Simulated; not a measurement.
**RbH₂N: geometry relaxation (part 1 of 2)**

System: RbH₂N (P2₁/m, 8 atoms in the cell).
Method: DFT PBE+D3(BJ), scalar-relativistic, plane waves, PAW, no spin polarisation.

The structure derives from a Materials Project entry. Figures and captions count atoms from 1; the log counts them from 0 in places.

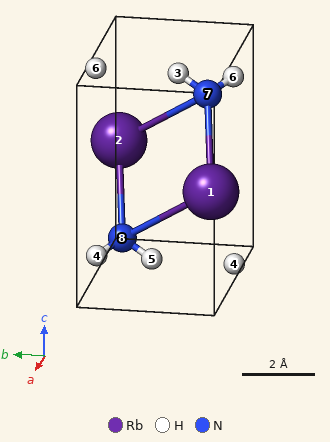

Fig. 1: The input geometry (ball-and-stick view of the cell of the calculation, seen at an oblique angle; atoms are numbered from 1 in the order of the input). An atom can appear more than once, as a periodic image.

**Key numbers**

- outcome: converged
- space group (tolerance 0.01 Å): P2₁/m (11)
- electrons treated: 32
- free energy: −7369.6149 eV
- Fermi energy: 4.439 eV
- gap on the k-point mesh: 2.10 eV
- pressure: −0.01 GPa
- final volume: 120.41 Å³
- largest force (length of the vector) at the end: 0.014 eV/Å
- final cell: a = 4.844 Å, b = 3.938 Å, c = 6.391 Å, α = 90.00°, β = 99.05°, γ = 90.00°
- hardware: 2 threads of AMD EPYC (Zen 5), 16 GiB of memory available, shared host
- wall time: 8.7 s (CPU time 17 s)
- peak memory: 0.53 GiB

**The input**
```yaml
crystal:
  lattice:
    - [4.8411482155, 0.0, 0.0]
    - [0.0, 3.94726191, 0.0]
    - [-0.994317566, 0.0, 6.3345926753]
  atoms:
    - { symbol: Rb, position: [0.20399367, 0.25, 0.30141424] }
    - { symbol: Rb, position: [0.79600633, 0.75, 0.69858576] }
    - { symbol: H, position: [0.33636615, 0.45028782, 0.86950229] }
    - { symbol: H, position: [0.66363385, 0.95028782, 0.13049771] }
    - { symbol: H, position: [0.66363385, 0.54971218, 0.13049771] }
    - { symbol: H, position: [0.33636615, 0.04971218, 0.86950229] }
    - { symbol: "N", position: [0.28967109, 0.25, 0.76809953] }
    - { symbol: "N", position: [0.71032891, 0.75, 0.23190047] }
basis:
  ecutwfc: 420
kpoints:
  mp_grid: { grid: [6, 6, 4] }
hamiltonian:
  xc: pbe
  dispersion: d3bj
scf:
  occupations: { method: gaussian, width: 0.02 }
output:
  forces: true
  stress: true
  eigenvalues: true
  write_density: true
  write_potential: true
  elf: true
  volumetric_format: npy
relax:
  adjacent_minimum: "off"
  f_tol: 0.02
  max_steps: 70
  cell: { stress_tol: 0.1 }
```

Launch command:
```bash
dft run input.yaml --threads 2 --pin off --max-ram 5120MiB --backend cpu --events-out ev --progress --plain --runs-dir out
```

**Log**
```
Engine: dft, x86_64-unknown-linux-gnu
Pseudopotentials: kind: paw
Pseudopotential: Rb, paw, valence charge 9, recommended cutoff 420 eV (normal), Rb.paw
Pseudopotential: H, paw, valence charge 1, recommended cutoff 420 eV (normal), H.paw
Pseudopotential: N, paw, valence charge 5, recommended cutoff 420 eV (normal), N.paw
Functional definition: PBE
  parameter kappa = 0.804
  parameter beta = 0.06672455060314922
  exchange = pbe_x(kappa = kappa, mu = beta*pi^2/3)
  correlation = pbe_c(beta = beta)
Crystal: 8 atoms, lattice volume = 121.050 Å³
Basis set: ecut = 420 eV, 2373 PW (Γ), exchange–correlation on 72×54×90 points (8 copies of the dense FFT grid, shifted against one another)
Bands: 24, of which v1, the nominal top of the filled ones, is band 16 counted from 1 (15 counted from 0)
Symmetry: 4 space group operations
Space group: P21/m (ITA 11), of the structure as read, at distance tolerance 4.9e-5 Å
k-points: 56 of 144
Non-local potential: Rb, projectors of the file, l = 0: 3, l = 1: 2, l = 2: 2
Non-local potential: H, projectors of the file, l = 0: 2, l = 1: 1
Non-local potential: N, projectors of the file, l = 0: 2, l = 1: 2, l = 2: 1
PAW form: soft (Blöchl's): semilocal exchange-correlation on the pseudo side does not see the compensation charge
PAW one-centre angular grid: Rb, 110 points (default); XC on 64 Gauss nodes
PAW one-centre angular grid: H, 110 points (default); XC on 64 Gauss nodes
PAW one-centre angular grid: N, 110 points (default); XC on 64 Gauss nodes
Initial density: superposition of atomic densities (neutral atoms: chi_scale 0, normalization atom), corrected by the library's trained network
Initial wavefunctions: pseudopotential atomic-orbital guess
Functional: x = pbe(κ = 0.804, μ = 0.2195149727645171), c = pbe(β = 0.06672455060314922)
SCF iter   1: F=—  HF=-7369.610632 eV  |F-HF|=—  |Δ(HF+E_count)|=         —  Δρ=1.15e-3  dr2=1.41e-3  ethr=1.77e-3  ⟨swp⟩=7.0  Hψ=7951  notcnv=0  defer=4
preconditioner: auto → Resta (q_TF=auto, 2.186 Å⁻¹)  ε∞=2.7  [insulator: Δε(μ)=2.103 eV  Ē_g=13.795 eV  σ=0.020 eV  W_gap=1.00  n_scr=20 (ndim 8)  ℏωp=17.9 eV  f_vac=0.048  D(μ)=0.00/eV (n_scr^D=0)  ε∞_Penn≈2.7]
SCF iter   2: F=—  HF=-7369.611289 eV  |F-HF|=—  |Δ(HF+E_count)|=   6.57e-4  Δρ=5.90e-4  dr2=3.61e-4  ethr=4.40e-6  ⟨swp⟩=3.5  Hψ=3232  notcnv=0  defer=198
SCF iter   3: F=—  HF=-7369.611809 eV  |F-HF|=—  |Δ(HF+E_count)|=   5.20e-4  Δρ=2.96e-4  dr2=1.19e-4  ethr=1.13e-6  ⟨swp⟩=3.0  Hψ=2132  notcnv=0  defer=198
SCF iter   4: F=—  HF=-7369.611944 eV  |F-HF|=—  |Δ(HF+E_count)|=   1.36e-4  Δρ=6.84e-5  dr2=8.30e-6  ethr=3.72e-7  ⟨swp⟩=2.2  Hψ=1938  notcnv=0  defer=198
SCF iter   5: F=—  HF=-7369.611905 eV  |F-HF|=—  |Δ(HF+E_count)|=   3.98e-5  Δρ=2.42e-5  dr2=1.09e-6  ethr=2.59e-8  ⟨swp⟩=2.1  Hψ=1827  notcnv=0  defer=198
SCF iter   6: F=-7369.611906 eV  HF=-7369.611906 eV  |F-HF|=6.70e-8  |Δ(HF+E_count)|=   1.61e-6  Δρ=5.12e-6  dr2=3.89e-8  ethr=3.13e-10  ⟨swp⟩=13.9  Hψ=11801  notcnv=0
SCF 1 converged in 6 iterations: F = -7369.611906 eV  dr2 = 3.89e-8
  greatest PAW one-centre occupation: 0.973 electrons in one spin orbital (limit 2), on the Rb atom at site 1 (counted from 0), in its partial waves of l = 0
relax step   1: F+E_penalty+E_count = -7369.61190618 eV  Δ(F+E_penalty+E_count) = +0.000e0 eV  max|allowed force component| = 2.513e-1 eV/Å  Δτ_max = 0.0000 Å  P = +0.190 GPa  Ω = 121.050 Å³  (6 SCF iters, dr2 threshold 1.00e-7 eV, accepted)
Crystal: 8 atoms, lattice volume = 120.122 Å³
Basis set: ecut = 420 eV, 2367 PW (Γ), exchange–correlation on 72×54×90 points (8 copies of the dense FFT grid, shifted against one another)
Initial density: handed on by an earlier stage of this run
Initial wavefunctions: those handed on with the density
iter 1 solved again at ethr=2.89e-5 eV; its pass at ethr=3.10e-3 eV (dr2=9.26e-3 eV) is discarded
SCF iter   1: F=—  HF=-7369.615456 eV  |F-HF|=—  |Δ(HF+E_count)|=         —  Δρ=4.32e-3  dr2=9.83e-3  ethr=2.89e-5  ⟨swp⟩=2.9  Hψ=8249  notcnv=0
preconditioner: auto → Resta (q_TF=auto, 2.188 Å⁻¹)  ε∞=2.7  [insulator: Δε(μ)=2.091 eV  Ē_g=13.790 eV  σ=0.020 eV  W_gap=1.00  n_scr=20 (ndim 8)  ℏωp=17.9 eV  f_vac=0.046  D(μ)=0.00/eV (n_scr^D=0)  ε∞_Penn≈2.7]
SCF iter   2: F=—  HF=-7369.614659 eV  |F-HF|=—  |Δ(HF+E_count)|=   7.98e-4  Δρ=2.20e-3  dr2=2.05e-3  ethr=2.89e-5  ⟨swp⟩=3.4  Hψ=2376  notcnv=0
SCF iter   3: F=—  HF=-7369.614800 eV  |F-HF|=—  |Δ(HF+E_count)|=   1.42e-4  Δρ=2.40e-4  dr2=3.63e-5  ethr=6.39e-6  ⟨swp⟩=2.6  Hψ=2193  notcnv=0
SCF iter   4: F=—  HF=-7369.614792 eV  |F-HF|=—  |Δ(HF+E_count)|=   7.98e-6  Δρ=8.58e-5  dr2=9.73e-6  ethr=1.13e-7  ⟨swp⟩=2.1  Hψ=1753  notcnv=0
SCF iter   5: F=—  HF=-7369.614793 eV  |F-HF|=—  |Δ(HF+E_count)|=   2.80e-7  Δρ=3.85e-5  dr2=2.02e-6  ethr=3.04e-8  ⟨swp⟩=2.0  Hψ=2128  notcnv=0
SCF iter   6: F=-7369.614793 eV  HF=-7369.614793 eV  |F-HF|=6.44e-8  |Δ(HF+E_count)|=   5.10e-7  Δρ=1.15e-5  dr2=1.95e-7  ethr=2.50e-9  ⟨swp⟩=13.1  Hψ=10928  notcnv=0
SCF 2 converged in 6 iterations: F = -7369.614793 eV  dr2 = 1.95e-7
relax step   2: F+E_penalty+E_count = -7369.61479333 eV  Δ(F+E_penalty+E_count) = -2.887e-3 eV  max|allowed force component| = 5.621e-2 eV/Å  Δτ_max = 0.0301 Å  P = +0.217 GPa  Ω = 120.122 Å³  energy of the carried Pulay correction = +1.466e-3 eV  (6 SCF iters, dr2 threshold 8.00e-7 eV, accepted)
Crystal: 8 atoms, lattice volume = 120.397 Å³
iter 1 solved again at ethr=1.30e-5 eV; its pass at ethr=3.10e-3 eV (dr2=4.16e-3 eV) is discarded
SCF iter   1: F=—  HF=-7369.616429 eV  |F-HF|=—  |Δ(HF+E_count)|=         —  Δρ=2.44e-3  dr2=4.20e-3  ethr=1.30e-5  ⟨swp⟩=3.2  Hψ=7850  notcnv=0
preconditioner: auto → Resta (q_TF=auto, 2.188 Å⁻¹)  ε∞=2.7  [insulator: Δε(μ)=2.085 eV  Ē_g=13.782 eV  σ=0.020 eV  W_gap=1.00  n_scr=20 (ndim 8)  ℏωp=17.9 eV  f_vac=0.049  D(μ)=0.00/eV (n_scr^D=0)  ε∞_Penn≈2.7]
SCF iter   2: F=—  HF=-7369.615820 eV  |F-HF|=—  |Δ(HF+E_count)|=   6.09e-4  Δρ=1.22e-3  dr2=6.91e-4  ethr=1.30e-5  ⟨swp⟩=2.7  Hψ=2052  notcnv=0
SCF iter   3: F=—  HF=-7369.615809 eV  |F-HF|=—  |Δ(HF+E_count)|=   1.15e-5  Δρ=4.28e-4  dr2=1.54e-4  ethr=2.16e-6  ⟨swp⟩=2.8  Hψ=2150  notcnv=0
SCF iter   4: F=—  HF=-7369.615744 eV  |F-HF|=—  |Δ(HF+E_count)|=   6.52e-5  Δρ=8.89e-5  dr2=5.82e-6  ethr=4.80e-7  ⟨swp⟩=2.0  Hψ=1928  notcnv=0
SCF iter   5: F=—  HF=-7369.615747 eV  |F-HF|=—  |Δ(HF+E_count)|=   2.86e-6  Δρ=1.74e-5  dr2=3.55e-7  ethr=1.82e-8  ⟨swp⟩=2.7  Hψ=2118  notcnv=0
SCF iter   6: F=-7369.615747 eV  HF=-7369.615747 eV  |F-HF|=4.40e-9  |Δ(HF+E_count)|=   3.71e-7  Δρ=3.43e-6  dr2=9.79e-9  ethr=1.00e-9  ⟨swp⟩=12.6  Hψ=10523  notcnv=0
SCF 3 converged in 6 iterations: F = -7369.615747 eV  dr2 = 9.79e-9
relax step   3: F+E_penalty+E_count = -7369.61574699 eV  Δ(F+E_penalty+E_count) = -9.537e-4 eV  max|allowed force component| = 2.801e-2 eV/Å  Δτ_max = 0.0201 Å  P = +0.043 GPa  Ω = 120.397 Å³  energy of the carried Pulay correction = +1.031e-3 eV  (6 SCF iters, dr2 threshold 3.21e-7 eV, accepted)
Crystal: 8 atoms, lattice volume = 120.409 Å³
iter 1 solved again at ethr=7.91e-7 eV; its pass at ethr=3.10e-3 eV (dr2=2.53e-4 eV) is discarded
SCF iter   1: F=—  HF=-7369.615858 eV  |F-HF|=—  |Δ(HF+E_count)|=         —  Δρ=7.56e-4  dr2=2.36e-4  ethr=7.91e-7  ⟨swp⟩=2.6  Hψ=7527  notcnv=0
preconditioner: auto → Resta (q_TF=auto, 2.188 Å⁻¹)  ε∞=2.7  [insulator: Δε(μ)=2.098 eV  Ē_g=13.784 eV  σ=0.020 eV  W_gap=1.00  n_scr=20 (ndim 8)  ℏωp=17.9 eV  f_vac=0.049  D(μ)=0.00/eV (n_scr^D=0)  ε∞_Penn≈2.7]
SCF iter   2: F=—  HF=-7369.615859 eV  |F-HF|=—  |Δ(HF+E_count)|=   9.66e-7  Δρ=3.88e-4  dr2=5.98e-5  ethr=7.38e-7  ⟨swp⟩=1.4  Hψ=1497  notcnv=0
SCF iter   3: F=—  HF=-7369.615831 eV  |F-HF|=—  |Δ(HF+E_count)|=   2.81e-5  Δρ=1.38e-4  dr2=2.11e-5  ethr=1.87e-7  ⟨swp⟩=2.1  Hψ=1773  notcnv=0
SCF iter   4: F=—  HF=-7369.615823 eV  |F-HF|=—  |Δ(HF+E_count)|=   7.80e-6  Δρ=2.03e-5  dr2=7.00e-7  ethr=6.59e-8  ⟨swp⟩=2.2  Hψ=2109  notcnv=0
SCF iter   5: F=—  HF=-7369.615823 eV  |F-HF|=—  |Δ(HF+E_count)|=   3.47e-7  Δρ=6.42e-6  dr2=4.99e-8  ethr=1.53e-10  ⟨swp⟩=8.7  Hψ=9189  notcnv=0
SCF iter   6: F=-7369.615823 eV  HF=-7369.615823 eV  |F-HF|=3.20e-9  |Δ(HF+E_count)|=   1.58e-8  Δρ=1.36e-6  dr2=3.40e-9  ethr=1.53e-10  ⟨swp⟩=9.0  Hψ=7387  notcnv=0
SCF 4 converged in 6 iterations: F = -7369.615823 eV  dr2 = 3.40e-9
relax step   4: F+E_penalty+E_count = -7369.61582327 eV  Δ(F+E_penalty+E_count) = -7.628e-5 eV  max|allowed force component| = 1.311e-2 eV/Å  Δτ_max = 0.0053 Å  P = -0.001 GPa  Ω = 120.409 Å³  energy of the carried Pulay correction = +1.012e-3 eV  (6 SCF iters, dr2 threshold 4.90e-8 eV, accepted)
Initial wavefunctions: pseudopotential atomic-orbital guess (no wavefunctions were taken with the density)
iter 1 solved again at ethr=1.35e-7 eV; its pass at ethr=3.10e-3 eV (dr2=4.32e-5 eV) is discarded
SCF iter   1: F=—  HF=-7369.614965 eV  |F-HF|=—  |Δ(HF+E_count)|=         —  Δρ=2.71e-5  dr2=1.06e-7  ethr=1.35e-7  ⟨swp⟩=4.1  Hψ=12106  notcnv=0
preconditioner: auto → Resta (q_TF=auto, 2.188 Å⁻¹)  ε∞=2.7  [insulator: Δε(μ)=2.100 eV  Ē_g=13.785 eV  σ=0.020 eV  W_gap=1.00  n_scr=20 (ndim 8)  ℏωp=17.9 eV  f_vac=0.048  D(μ)=0.00/eV (n_scr^D=0)  ε∞_Penn≈2.7]
SCF iter   2: F=—  HF=-7369.614931 eV  |F-HF|=—  |Δ(HF+E_count)|=   3.32e-5  Δρ=1.37e-5  dr2=3.20e-8  ethr=3.31e-10  ⟨swp⟩=2.9  Hψ=2429  notcnv=0
SCF iter   3: F=—  HF=-7369.614933 eV  |F-HF|=—  |Δ(HF+E_count)|=   1.81e-6  Δρ=5.89e-6  dr2=4.87e-9  ethr=1.00e-10  ⟨swp⟩=2.0  Hψ=1763  notcnv=0
SCF iter   4: F=-7369.614934 eV  HF=-7369.614934 eV  |F-HF|=1.85e-10  |Δ(HF+E_count)|=   3.81e-7  Δρ=3.91e-7  dr2=1.11e-10  ethr=1.00e-12  ⟨swp⟩=6.7  Hψ=7708  notcnv=0
SCF 5 converged in 4 iterations: F = -7369.614934 eV  dr2 = 1.11e-10
relax step   5: F+E_penalty+E_count = -7369.61493361 eV  Δ(F+E_penalty+E_count) = +8.897e-4 eV  max|allowed force component| = 1.365e-2 eV/Å  Δτ_max = 0.0000 Å  P = -0.012 GPa  Ω = 120.409 Å³  stress off target by 4.19e-2 GPa  SCF on the basis re-selected at this cell (its energy is not comparable with the rows above)  (4 SCF iters)
```

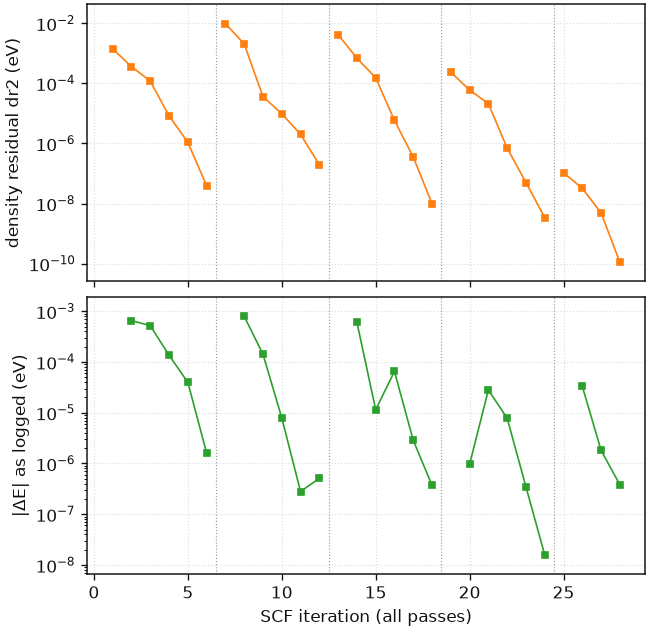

Fig. 2: Convergence of the self-consistent field: density residual dr2 and size of the energy change against the SCF iteration. The dotted lines part the SCF passes of the relaxation: geometry steps, rejected trials and re-solves on a re-selected basis. The 5 passes take 4 to 6 iterations each, 28 in all.

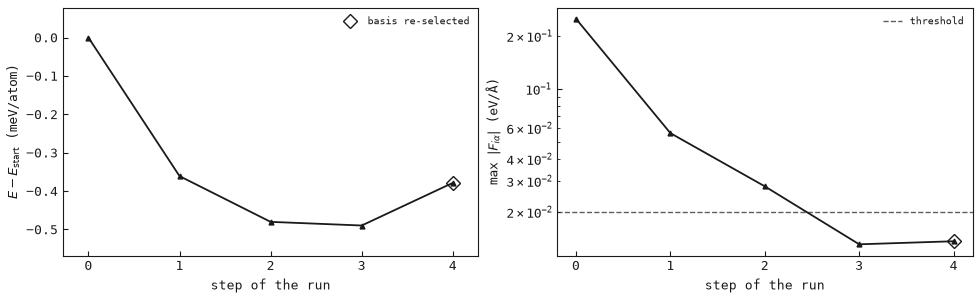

Fig. 3: Progress of the relaxation, step by step (the first geometry is step 0 here and step 1 in the log). Over 3 geometry steps the energy falls by 0.5 meV per atom. Largest force component: 0.25 eV/Å at the start, 0.014 eV/Å at the end. Pressure: 0.19 GPa at the start and −0.01 GPa at the end. The largest moves relative to the cell, 0.014 Å, are those of H3, H4, H5 and H6. Largest moves by element: H 0.014 Å, N 0.013 Å, Rb 0.010 Å. Cell: a 4.841 → 4.844 Å (+0.1 %), b 3.947 → 3.938 Å (−0.2 %), c 6.412 → 6.391 Å (−0.3 %), β 98.9° → 99.0°. Volume −0.5 %. Among the contacts that change: Rb1–N7 2.957 → 2.934 Å, Rb1–N8 3.078 → 3.072 Å, H3–N7 1.026 → 1.031 Å. The space group stays P2_1/m (No. 11). A last SCF at the same geometry on a re-selected plane-wave basis shifts the energy by +0.1 meV per atom. (Atoms are counted from 1 in the order of the input.)
